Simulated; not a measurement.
# Ni_B (0) in a 54-atom cell of BP (F-43m)

Aim: the structure, spin and electronic states of Ni_B in BP (F-43m) with charge 0. The model is a cell of 54 host atoms with 1 B taken out and 1 Ni put in.

Calculated with an electronic-structure code; plane-wave PAW DFT, r2SCAN; relaxation and single points of a defect supercell.

**1. The starting structure**

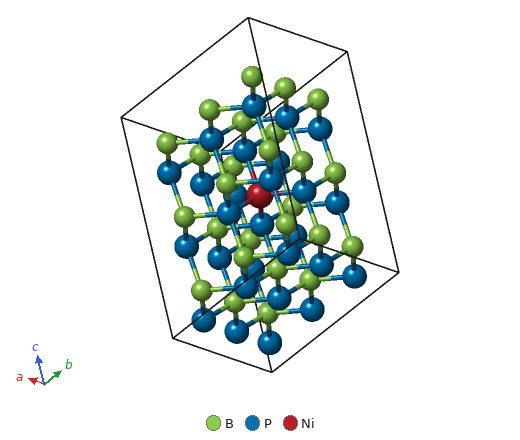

The starting structure, seen slightly off an axis (boron green, phosphorus blue, nickel red).

The cell holds 54 atoms: 26 B, 27 P and 1 Ni. Its edges and angles: a = 9.623 Å, b = 9.623 Å, c = 9.623 Å, α = 60.0°, β = 60.0°, γ = 60.0°. It derives from BP (space group F-43m). Nearest the centre at fractional (0.667, 0.333, 0.667): Ni47 at 0.00 Å, P22 at 1.96 Å, P40 at 1.96 Å, P24 at 1.96 Å, P28 at 1.96 Å, B41 at 3.21 Å, B35 at 3.21 Å, B29 at 3.21 Å.

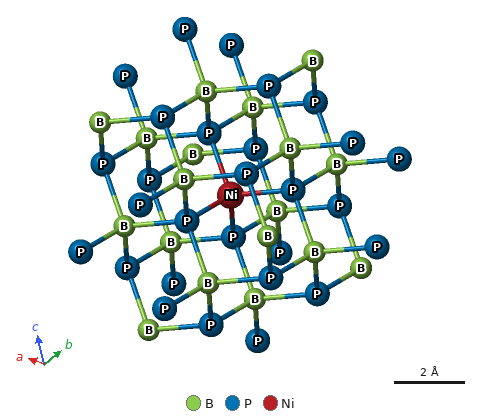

The atoms within 5 Å of the centre.

The host's dielectric constants go in as inputs: 9.31 for the electrons alone, 9.42 with the ions, computed on the host (DFPT, PBEsol, on the r2SCAN cell), and a cell off the functional's own equilibrium shifts the ionic part.

The cell's shortest repeat is 9.6 Å.

The total moment is held at 3 μB.

**2. Relaxation, r2SCAN**

Random displacements of about 0.05 Å break the site symmetry at the start, so that the relaxation can reach a distorted minimum if there is one. Forces are taken on a 2×2×2 shifted mesh. The moment is locked at 3 μB to get this spin state; other moments, where tried, are runs of their own.

q0_M3.relax/input.yaml reads:

```yaml
crystal:
  lattice:
    - [0.0, 6.80455623, 6.80455623]
    - [6.80455623, 0.0, 6.80455623]
    - [6.80455623, 6.80455623, 0.0]
  atoms:
    - { symbol: B, position: [0.0, 0.0, 0.0] }
    - { symbol: P, position: [0.25, 0.25, 0.25] }
    - { symbol: B, position: [0.0, 0.0, 0.33333333] }
    - { symbol: P, position: [0.25, 0.25, 0.58333333] }
    - { symbol: B, position: [0.0, 0.0, 0.66666667] }
    - { symbol: P, position: [0.25, 0.25, 0.91666667] }
    - { symbol: B, position: [0.0, 0.33333333, 0.0] }
    - { symbol: P, position: [0.25, 0.58333333, 0.25] }
    - { symbol: B, position: [0.0, 0.33333333, 0.33333333] }
    - { symbol: P, position: [0.25, 0.58333333, 0.58333333] }
    - { symbol: B, position: [0.0, 0.33333333, 0.66666667] }
    - { symbol: P, position: [0.25, 0.58333333, 0.91666667] }
    - { symbol: B, position: [0.0, 0.66666667, 0.0] }
    - { symbol: P, position: [0.25, 0.91666667, 0.25] }
    - { symbol: B, position: [0.0, 0.66666667, 0.33333333] }
    - { symbol: P, position: [0.25, 0.91666667, 0.58333333] }
    - { symbol: B, position: [0.0, 0.66666667, 0.66666667] }
    - { symbol: P, position: [0.25, 0.91666667, 0.91666667] }
    - { symbol: B, position: [0.33333333, 0.0, 0.0] }
    - { symbol: P, position: [0.58333333, 0.25, 0.25] }
    - { symbol: B, position: [0.33333333, 0.0, 0.33333333] }
    - { symbol: P, position: [0.58333333, 0.25, 0.58333333] }
    - { symbol: B, position: [0.33333333, 0.0, 0.66666667] }
    - { symbol: P, position: [0.58333333, 0.25, 0.91666667] }
    - { symbol: B, position: [0.33333333, 0.33333333, 0.0] }
    - { symbol: P, position: [0.58333333, 0.58333333, 0.25] }
    - { symbol: B, position: [0.33333333, 0.33333333, 0.33333333] }
    - { symbol: P, position: [0.58333333, 0.58333333, 0.58333333] }
    - { symbol: B, position: [0.33333333, 0.33333333, 0.66666667] }
    - { symbol: P, position: [0.58333333, 0.58333333, 0.91666667] }
    - { symbol: B, position: [0.33333333, 0.66666667, 0.0] }
    - { symbol: P, position: [0.58333333, 0.91666667, 0.25] }
    - { symbol: B, position: [0.33333333, 0.66666667, 0.33333333] }
    - { symbol: P, position: [0.58333333, 0.91666667, 0.58333333] }
    - { symbol: B, position: [0.33333333, 0.66666667, 0.66666667] }
    - { symbol: P, position: [0.58333333, 0.91666667, 0.91666667] }
    - { symbol: B, position: [0.66666667, 0.0, 0.0] }
    - { symbol: P, position: [0.91666667, 0.25, 0.25] }
    - { symbol: B, position: [0.66666667, 0.0, 0.33333333] }
    - { symbol: P, position: [0.91666667, 0.25, 0.58333333] }
    - { symbol: B, position: [0.66666667, 0.0, 0.66666667] }
    - { symbol: P, position: [0.91666667, 0.25, 0.91666667] }
    - { symbol: B, position: [0.66666667, 0.33333333, 0.0] }
    - { symbol: P, position: [0.91666667, 0.58333333, 0.25] }
    - { symbol: B, position: [0.66666667, 0.33333333, 0.33333333] }
    - { symbol: P, position: [0.91666667, 0.58333333, 0.58333333] }
    - { symbol: Ni, position: [0.66666667, 0.33333333, 0.66666667], spin: 3.0 }
    - { symbol: P, position: [0.91666667, 0.58333333, 0.91666667] }
    - { symbol: B, position: [0.66666667, 0.66666667, 0.0] }
    - { symbol: P, position: [0.91666667, 0.91666667, 0.25] }
    - { symbol: B, position: [0.66666667, 0.66666667, 0.33333333] }
    - { symbol: P, position: [0.91666667, 0.91666667, 0.58333333] }
    - { symbol: B, position: [0.66666667, 0.66666667, 0.66666667] }
    - { symbol: P, position: [0.91666667, 0.91666667, 0.91666667] }
  host:
    repeats: [3, 3, 3]
    atoms:
      - { symbol: B, position: [0.0, 0.0, 0.0] }
      - { symbol: P, position: [0.75, 0.75, 0.75] }
basis:
  ecutwfc: 500
  xc_grid: 2
hamiltonian:
  xc: r2scan
  pseudopotentials: { kind: paw, paw: { folder: soft_1 } }
kpoints:
  mp_grid: { grid: [2, 2, 2], shift: [0.5, 0.5, 0.5] }
magnetization:
  spin_polarized: true
  initial_magnetization: 3
  spin_locking: { lock_magnetization: hard }
scf:
  occupations: { method: fixed }
  max_iter: 100
output:
  forces: true
  charged_corrections:
    epsilon: 9.31
    static_epsilon: 9.42
    defect_position: [0.666667, 0.333333, 0.666667]
relax:
  f_tol: 0.02
  max_steps: 80
  random_displacement: { amplitude: 0.05, seed: 7707 }
checkpoint:
  write: "../q0_M3.relax.run"
  compress: false
  write_wavefunctions: true
  write_every: 100000
```

Launch:

```console
> dft run input.yaml --threads 4 --pin off --max-ram 7536MiB --backend cpu --events-out ev --progress --plain --runs-dir out
```

Numbers of over 12 decimals in the logs are rounded to 6 here.

Output:

```text
[... repeated set-up lines and file paths are left out, and long positions are rounded to six places ...]
Warning: This run holds its total moment fixed (magnetization.spin_locking.lock_magnetization: hard) and mixes its density by anderson or broyden (scf.mixing.algorithm, typed or taken by auto). [...]
Engine: dft, aarch64-unknown-linux-gnu
Pseudopotentials: kind: paw
Pseudopotential: B, paw, valence charge 3, recommended cutoff 500 eV (meta_gga), soft_1/B.paw
Pseudopotential: P, paw, valence charge 5, recommended cutoff 500 eV (meta_gga), soft_1/P.paw
Pseudopotential: Ni, paw, valence charge 18, recommended cutoff 500 eV (meta_gga), soft_1/Ni.paw
Functional definition: r2SCAN
  parameter k0 = 0.174
  parameter k1 = 0.065
  parameter a1 = 4.9479
  exchange = r2scan_x(k0 = k0, k1 = k1, a1 = a1)
  correlation = r2scan_c
Crystal: 54 atoms, lattice volume = 630.129 Å³
Basis set: ecut = 500 eV, 16049 PW (Γ), exchange–correlation on 144×144×144 points (8 copies of the dense FFT grid, shifted against one another)
Bands: 171, of which v1, the nominal top of the filled ones, is band 116 counted from 1 (115 counted from 0)
Symmetry: 1 space group operations
k-points: 4 of 8 (time reversal used)
Non-local potential: B, projectors of the file, l = 0: 2, l = 1: 2, l = 2: 1
Non-local potential: P, projectors of the file, l = 0: 2, l = 1: 2, l = 2: 1
Non-local potential: Ni, projectors of the file, l = 0: 3, l = 1: 2, l = 2: 3, l = 3: 1
PAW form: soft (Blöchl's): semilocal exchange-correlation on the pseudo side does not see the compensation charge
PAW frozen core: B, regenerated for the run's functional (the file was generated under x = pbe(κ = 0.804, μ = 0.219515), c = pbe(β = 0.066725))
PAW frozen core: P, regenerated for the run's functional (the file was generated under x = pbe(κ = 0.804, μ = 0.219515), c = pbe(β = 0.066725))
PAW frozen core: Ni, regenerated for the run's functional (the file was generated under x = pbe(κ = 0.804, μ = 0.219515), c = pbe(β = 0.066725))
PAW one-centre angular grid: B, 302 points (default); XC on 223 of its mesh's 2233 points in the sphere
PAW one-centre angular grid: P, 302 points (default); XC on 160 Gauss nodes
PAW one-centre angular grid: Ni, 590 points (default); XC on 160 Gauss nodes
Initial density: superposition of atomic densities (chi_scale 0.1, normalization cell)
Starting moments: Σ|m| = 3 μB on 1 of 54 sites
Initial wavefunctions: pseudopotential atomic-orbital guess
Functional: x = r2scan, c = r2scan; τ floored in thin density (d = 2e-4 eV/Å³)
SCF iter   1: F=—  HF=-30442.104471 eV  |F-HF|=—  |Δ(HF+E_count)|=         —  Δρ=5.77e-2 (↑5.08e-2 ↓5.77e-2)  dr2=4.82e1  dr2_τ=1.51e0  dr2_m=6.68e0  M=3.000 μB ∫|m|=3.000 μB  β_m=1.20  ethr=3.10e-3  ⟨swp⟩=5.9  Hψ=4992  notcnv=0  defer=393
preconditioner: auto → Resta (q_TF=auto, 2.308 Å⁻¹)  ε∞=4.7  [insulator: Δε(μ)=0.137 eV  Ē_g=11.517 eV  n_scr=136 (ndim 8)  ℏωp=22.1 eV  f_vac=0.000  ε∞_Penn≈4.7]
spin=Collinear: Resta preconditioning applied to the charge; magnetization (m = ρ↑ − ρ↓) channel mixes plain (no charge-response kernel on spin).
SCF iter   2: F=—  HF=-30435.329528 eV  |F-HF|=—  |Δ(HF+E_count)|=    6.77e0  Δρ=3.10e-2 (↑2.96e-2 ↓3.10e-2)  dr2=2.18e1  dr2_τ=5.18e-2  dr2_m=2.64e-1  M=3.000 μB ∫|m|=3.056 μB  β_m=1.20  ethr=3.10e-3  ⟨swp⟩=2.5  Hψ=2287  notcnv=0  defer=402  κ⁻¹=1.0e0(r=1)
SCF iter   3: F=—  HF=-30434.652323 eV  |F-HF|=—  |Δ(HF+E_count)|=   6.77e-1  Δρ=2.16e-2 (↑1.84e-2 ↓2.16e-2)  dr2=7.98e0  dr2_τ=2.48e-2  dr2_m=4.77e-1  M=3.000 μB ∫|m|=3.062 μB  β_m=1.20  ethr=3.10e-3  ⟨swp⟩=2.5  Hψ=1933  notcnv=0  defer=414  κ⁻¹=3.6e-1(r=2)
SCF iter   4: F=—  HF=-30433.933481 eV  |F-HF|=—  |Δ(HF+E_count)|=   7.19e-1  Δρ=7.80e-3 (↑6.64e-3 ↓7.80e-3)  dr2=1.11e0  dr2_τ=3.94e-3  dr2_m=8.13e-3  M=3.000 μB ∫|m|=3.083 μB  β_m=1.20  ethr=3.10e-3  ⟨swp⟩=2.4  Hψ=1722  notcnv=0  defer=401  κ⁻¹=4.1e-2(r=3)
SCF iter   5: F=—  HF=-30433.995554 eV  |F-HF|=—  |Δ(HF+E_count)|=   6.21e-2  Δρ=4.94e-3 (↑3.95e-3 ↓4.94e-3)  dr2=5.06e-1  dr2_τ=1.18e-3  dr2_m=9.55e-3  M=3.000 μB ∫|m|=3.060 μB  β_m=1.20  ethr=4.79e-4  ⟨swp⟩=2.5  Hψ=2200  notcnv=0  defer=427  κ⁻¹=8.7e-3(r=4)
SCF iter   6: F=—  HF=-30434.013012 eV  |F-HF|=—  |Δ(HF+E_count)|=   1.75e-2  Δρ=1.52e-3 (↑1.48e-3 ↓1.52e-3)  dr2=4.66e-2  dr2_τ=2.66e-4  dr2_m=2.65e-4  M=3.000 μB ∫|m|=3.058 μB  β_m=1.20  ethr=2.19e-4  ⟨swp⟩=3.0  Hψ=1763  notcnv=0  defer=426  κ⁻¹=2.4e-3(r=5)
SCF iter   7: F=—  HF=-30434.022720 eV  |F-HF|=—  |Δ(HF+E_count)|=   9.71e-3  Δρ=7.29e-4 (↑7.24e-4 ↓7.29e-4)  dr2=7.24e-3  dr2_τ=1.96e-4  dr2_m=1.62e-5  M=3.000 μB ∫|m|=3.060 μB  β_m=1.20  ethr=2.02e-5  ⟨swp⟩=2.5  Hψ=2031  notcnv=0  defer=428  κ⁻¹=6.0e-5(r=6)
SCF iter   8: F=—  HF=-30434.026931 eV  |F-HF|=—  |Δ(HF+E_count)|=   4.21e-3  Δρ=2.82e-4 (↑2.82e-4 ↓2.68e-4)  dr2=8.76e-4  dr2_τ=2.25e-5  dr2_m=2.34e-5  M=3.000 μB ∫|m|=3.064 μB  β_m=1.20  ethr=3.13e-6  ⟨swp⟩=2.5  Hψ=2142  notcnv=0  defer=428  κ⁻¹=1.2e-5(r=7)
SCF iter   9: F=—  HF=-30434.027654 eV  |F-HF|=—  |Δ(HF+E_count)|=   7.23e-4  Δρ=1.18e-4 (↑1.05e-4 ↓1.18e-4)  dr2=3.04e-4  dr2_τ=2.08e-6  dr2_m=4.14e-6  M=3.000 μB ∫|m|=3.062 μB  β_m=1.20  ethr=3.79e-7  ⟨swp⟩=2.4  Hψ=1848  notcnv=0  defer=428  κ⁻¹=4.9e-6(r=8)
SCF iter  10: F=—  HF=-30434.027764 eV  |F-HF|=—  |Δ(HF+E_count)|=   1.10e-4  Δρ=4.84e-5 (↑2.35e-5 ↓4.84e-5)  dr2=2.64e-5  dr2_τ=2.68e-7  dr2_m=3.26e-6  M=3.000 μB ∫|m|=3.061 μB  β_m=1.20  ethr=1.31e-7  ⟨swp⟩=2.8  Hψ=2080  notcnv=0  defer=428  κ⁻¹=1.7e-6(r=8)
SCF iter  11: F=—  HF=-30434.027768 eV  |F-HF|=—  |Δ(HF+E_count)|=   3.89e-6  Δρ=2.39e-5 (↑1.22e-5 ↓2.39e-5)  dr2=6.79e-6  dr2_τ=1.36e-7  dr2_m=4.38e-7  M=3.000 μB ∫|m|=3.061 μB  β_m=1.20  ethr=4.33e-9  ⟨swp⟩=4.5  Hψ=3822  notcnv=0  κ⁻¹=2.4e-7(r=8)
SCF iter  12: F=-30434.027766 eV  HF=-30434.027767 eV  |F-HF|=7.83e-7  |Δ(HF+E_count)|=   9.37e-7  Δρ=1.17e-5 (↑6.97e-6 ↓1.17e-5)  dr2=1.82e-6  dr2_τ=4.15e-8  dr2_m=6.91e-8  M=3.000 μB ∫|m|=3.061 μB  ethr=2.94e-9  ⟨swp⟩=3.8  Hψ=3335  notcnv=0
SCF 1 converged in 12 iterations: F = -30434.027766 eV  dr2 = 1.82e-6
  greatest PAW one-centre occupation: 1.001 electrons in one spin orbital (limit 2), on the Ni atom at site 46 (counted from 0), in its partial waves of l = 1
relax step   1: F+E_penalty+E_count = -30434.02776579 eV  Δ(F+E_penalty+E_count) = +0.000e0 eV  max|allowed force component| = 3.856e0 eV/Å  Δτ_max = 0.0000 Å  (12 SCF iters, dr2 threshold 1.00e-5 eV, accepted)
[... the SCF cycles and remarks between the steps are left out from here to the last step ...]
relax step   2: F+E_penalty+E_count = -30436.05636897 eV  Δ(F+E_penalty+E_count) = -2.029e0 eV  max|allowed force component| = 1.107e0 eV/Å  Δτ_max = 0.1435 Å  (8 SCF iters, dr2 threshold 1.00e-4 eV, accepted)
relax step   3: F+E_penalty+E_count = -30436.48400223 eV  Δ(F+E_penalty+E_count) = -4.276e-1 eV  max|allowed force component| = 4.500e-2 eV/Å  Δτ_max = 0.0526 Å  (7 SCF iters, dr2 threshold 7.66e-5 eV, accepted)
relax step   4: F+E_penalty+E_count = -30436.48401177 eV  Δ(F+E_penalty+E_count) = -9.539e-6 eV  max|allowed force component| = 4.609e-2 eV/Å  Δτ_max = 0.0000 Å  (6 SCF iters, accepted)
SCF iter   1: F=—  HF=-30436.482593 eV  |F-HF|=—  |Δ(HF+E_count)|=         —  Δρ=5.21e-4 (↑5.20e-4 ↓5.21e-4)  dr2=3.20e-4  dr2_τ=5.71e-4  dr2_m=1.47e-3  M=3.000 μB ∫|m|=3.052 μB  β_m=1.20  ethr=2.45e-6  ⟨swp⟩=5.0  Hψ=2750  notcnv=0  defer=427
SCF iter   2: F=—  HF=-30436.484767 eV  |F-HF|=—  |Δ(HF+E_count)|=   2.17e-3  Δρ=1.50e-4 (↑1.50e-4 ↓1.30e-4)  dr2=1.42e-4  dr2_τ=2.29e-6  dr2_m=6.34e-5  M=3.000 μB ∫|m|=3.052 μB  β_m=1.20  ethr=1.38e-7  ⟨swp⟩=2.5  Hψ=2369  notcnv=0  defer=427  κ⁻¹=1.0e0(r=1)
SCF iter   3: F=—  HF=-30436.484794 eV  |F-HF|=—  |Δ(HF+E_count)|=   2.65e-5  Δρ=7.26e-5 (↑7.03e-5 ↓7.26e-5)  dr2=7.63e-5  dr2_τ=3.34e-7  dr2_m=4.73e-7  M=3.000 μB ∫|m|=3.052 μB  β_m=1.20  ethr=6.13e-8  ⟨swp⟩=2.0  Hψ=1102  notcnv=0  defer=426  κ⁻¹=1.3e-2(r=2)
SCF iter   4: F=—  HF=-30436.484578 eV  |F-HF|=—  |Δ(HF+E_count)|=   2.16e-4  Δρ=4.47e-5 (↑3.55e-5 ↓4.47e-5)  dr2=2.19e-5  dr2_τ=9.57e-8  dr2_m=1.02e-6  M=3.000 μB ∫|m|=3.052 μB  β_m=1.20  ethr=3.31e-8  ⟨swp⟩=2.5  Hψ=1984  notcnv=0  defer=425  κ⁻¹=8.7e-3(r=3)
SCF iter   5: F=—  HF=-30436.484580 eV  |F-HF|=—  |Δ(HF+E_count)|=   2.21e-6  Δρ=2.51e-5 (↑1.61e-5 ↓2.51e-5)  dr2=5.88e-6  dr2_τ=2.14e-8  dr2_m=4.15e-7  M=3.000 μB ∫|m|=3.052 μB  β_m=1.20  ethr=9.48e-9  ⟨swp⟩=2.0  Hψ=1902  notcnv=0  defer=425  κ⁻¹=2.9e-3(r=4)
SCF iter   6: F=—  HF=-30436.484581 eV  |F-HF|=—  |Δ(HF+E_count)|=   8.24e-7  Δρ=9.33e-6 (↑8.58e-6 ↓9.33e-6)  dr2=1.69e-6  dr2_τ=5.94e-9  dr2_m=1.23e-8  M=3.000 μB ∫|m|=3.052 μB  β_m=1.20  ethr=2.55e-9  ⟨swp⟩=2.0  Hψ=1899  notcnv=0  defer=425  κ⁻¹=1.7e-4(r=5)
SCF iter   7: F=—  HF=-30436.484581 eV  |F-HF|=—  |Δ(HF+E_count)|=   4.45e-7  Δρ=3.00e-6 (↑2.61e-6 ↓3.00e-6)  dr2=1.44e-7  dr2_τ=7.09e-10  dr2_m=2.40e-9  M=3.000 μB ∫|m|=3.052 μB  β_m=1.20  ethr=7.30e-10  ⟨swp⟩=2.0  Hψ=1902  notcnv=0  defer=425  κ⁻¹=1.6e-5(r=6)
SCF iter   8: F=-30436.484581 eV  HF=-30436.484581 eV  |F-HF|=1.37e-8  |Δ(HF+E_count)|=   2.89e-8  Δρ=1.50e-6 (↑1.48e-6 ↓1.50e-6)  dr2=3.95e-8  dr2_τ=2.57e-10  dr2_m=1.86e-10  M=3.000 μB ∫|m|=3.052 μB  ethr=4.33e-11  ⟨swp⟩=4.5  Hψ=3609  notcnv=0
SCF 5 converged in 8 iterations: F = -30436.484581 eV  dr2 = 3.95e-8
relax step   5: F+E_penalty+E_count = -30436.48458142 eV  Δ(F+E_penalty+E_count) = -5.697e-4 eV  max|allowed force component| = 1.855e-2 eV/Å  Δτ_max = 0.0047 Å  (8 SCF iters, accepted)
NSCF: frozen V_eff on 4 k-points
the band table was solved once a step of the walk had ended and its energy, with any forces and stress, was formed, with the checks that follow a solve (8159 applications of the Hamiltonian). They found nothing against the state; [...]
iter 1 solved again at ethr=1.71e-11 eV; its pass at ethr=3.10e-3 eV (dr2=3.96e-8 eV) is discarded
SCF iter   1: F=—  HF=-30436.484581 eV  |F-HF|=—  |Δ(HF+E_count)|=         —  Δρ=1.50e-6 (↑1.48e-6 ↓1.50e-6)  dr2=3.95e-8  dr2_τ=2.57e-10  dr2_m=1.86e-10  M=3.000 μB ∫|m|=3.052 μB  β_m=1.20  ethr=1.71e-11  ⟨swp⟩=1.0  Hψ=3808  notcnv=0
SCF iter   2: F=-30436.484581 eV  HF=-30436.484581 eV  |F-HF|=9.71e-9  |Δ(HF+E_count)|=   8.40e-9  Δρ=1.14e-6 (↑1.11e-6 ↓1.14e-6)  dr2=2.25e-8  dr2_τ=1.47e-10  dr2_m=1.92e-11  M=3.000 μB ∫|m|=3.052 μB  ethr=1.71e-11  ⟨swp⟩=3.0  Hψ=3081  notcnv=0
SCF 6 converged in 2 iterations: F = -30436.484581 eV  dr2 = 2.25e-8
NSCF: frozen V_eff on 4 k-points
the band table was solved once a step of the walk had ended and its energy, with any forces and stress, was formed, with the checks that follow a solve (5047 applications of the Hamiltonian). They found nothing against the state; [...]
SCF converged after 2 iterations
Stability not checked: this state was not tested for a lower state beside it, because the mixer in use, unlike msr1, does not test its closes by its own steps (another_mixer; see scf.mixing.algorithm and scf.lower_state_search)
Magnetization: 3.0000 μB (117.0000 up, 114.0000 down)
Absolute magnetization: 3.0530 μB (∫|ρ↑−ρ↓|, with the PAW one-centre terms)
Spin contamination: 0.0090 ħ² per cell (⟨S²⟩ above its minimum at these occupations)
Per-site moments (μB) at R_I (Å): [(0.000895093, 0.809410), (0.024081, 0.801716), (0.000756471, 0.809379), [... 51 left out ...]
Free energy (F): -30436.484581 eV
Harris-Foulkes:  -30436.484581 eV  (|F-HF|=9.71e-9)
Internal energy: -30436.484581 eV  (E = F + TS)
E sigma→0 (E₀):  -30436.484581 eV
Fermi energy:    9.834131 (↑ 9.968714, ↓ 8.905574) eV
--- Per-component energies (eV) ---
  E_band       = 70.550639
  E_kinetic    = 3563.952872
  E_local      = -7075.723468  (includes V_loc(G=0)·N_el)
  E_nonlocal   = 928.876909
  E_hartree    = 3241.513935
  E_xc         = -2822.671703
  E_vxc        = -3069.546539  (∫ρ·V_xc dr)
  E_paw        = -19021.990757  (= ΣΔE_a)
  E_vpaw       = -903.041373  (= ΣTr[D̂ρ^β])
  E_aug_tail   = 0.000494  (compensation charges beyond the density's cutoff)
  E_vtau       = 143.001740  (kinetic-family band-sum trace: ∫τ·v_τ [+ j·A + Jᵃ·Aᵃ] dr)
  E_ewald      = -9247.210559
  E_core_change = -3.232306  (= ΣΔE_core)
  E_smearing   = -0.000000  (= −TS)
  E_closure    = 0.000000  (closes the sum)
  Σ components = -30436.484581   (vs F -30436.484581, Δ=0.00e0)
--- Forces (eV/Å), atoms counted from 1 ---
  atom   1  B     -0.00060511    -0.00158547    -0.00113244
  atom   2  P     -0.00012337     0.00183870    -0.00186101
  [... 19 atoms left out ...]
  atom  22  P      0.00586558    -0.00163011     0.00388062
  [... 1 atom left out ...]
  atom  24  P      0.00028315    -0.00261291     0.00514514
  atom  25  B      0.00206461     0.00307986    -0.00039404
  [... 2 atoms left out ...]
  atom  28  P      0.00331840     0.00357351     0.00214696
  atom  29  B      0.00116192     0.00136083    -0.00032311
  [... 5 atoms left out ...]
  atom  35  B      0.00086549    -0.00126443     0.00358992
  [... 4 atoms left out ...]
  atom  40  P      0.00504140    -0.00076619    -0.00043264
  atom  41  B      0.00081490     0.00007773    -0.00019075
  [... 3 atoms left out ...]
  atom  45  B     -0.00100135     0.00069847     0.00016186
  [... 1 atom left out ...]
  atom  47  Ni    -0.01860755    -0.00152647    -0.00795746
  [... 7 atoms left out ...]
  max |Σ_I F_I| component: 3.07e-3 eV/Å
--- Band table (eV; the first three rows and the last of 8) ---
  k-point 0 ↑: bands = ["-98.8073", "-57.7003", "-57.6982", "-57.6968", [... 163 left out ...] "15.6841", "15.9959", "15.9962", "15.9979"]
  k-point 1 ↑: bands = ["-98.8073", "-57.7003", "-57.6982", "-57.6968", [... 163 left out ...] "15.7803", "15.9892", "16.0176", "16.0616"]
  [... further k-points left out ...]
--- Relaxed structure (5 steps of the walk, 5 accepted, 0 SCFs on fresh bases) ---
  F+E_penalty+E_count = -30436.48458142 eV   max|allowed force component| = 1.855e-2 eV/Å
  atoms:
    - { symbol: B, position: [-0.000354, 0.000367, 0.000262] }
    - { symbol: P, position: [0.249258, 0.250609, 0.249911] }
    [... 19 atoms left out ...]
    - { symbol: P, position: [0.576613, 0.244059, 0.577227] }
    [... 1 atom left out ...]
    - { symbol: P, position: [0.576998, 0.244477, 0.934572] }
    - { symbol: B, position: [0.330698, 0.333699, 0.002555] }
    [... 2 atoms left out ...]
    - { symbol: P, position: [0.576988, 0.601453, 0.577605] }
    - { symbol: B, position: [0.330480, 0.333748, 0.666878] }
    [... 5 atoms left out ...]
    - { symbol: B, position: [0.330690, 0.669418, 0.666850] }
    [... 4 atoms left out ...]
    - { symbol: P, position: [0.933801, 0.244528, 0.577666] }
    - { symbol: B, position: [0.666273, -0.002043, 0.666891] }
    [... 3 atoms left out ...]
    - { symbol: B, position: [0.666268, 0.333752, 0.331100] }
    [... 1 atom left out ...]
    - { symbol: Ni, position: [0.665668, 0.333434, 0.666505] }
    [... 7 atoms left out ...]
```

Elapsed: 6.4 min, on 4 threads of Arm Neoverse V1, shared host; peak memory 3.8 GiB; 25 min of CPU time.

[end of part 1 of 2]

[Logs are printed without paths, hosts, clocks, repeated set-up lines and the standing remarks that a program may print on its own settings, such as how far it seeks lower states.]

[Hosts, paths, dates, database ids (printed as entryN), source tags and the programs' standing remarks are cut or masked in the printed files.]

[A defect's name tells the site on which it was built; relaxed atoms can leave that site.]

[For some hosts the program warned that the k-mesh of the response run may be too coarse for force constants and the static dielectric constant; such warnings are not shown here.]
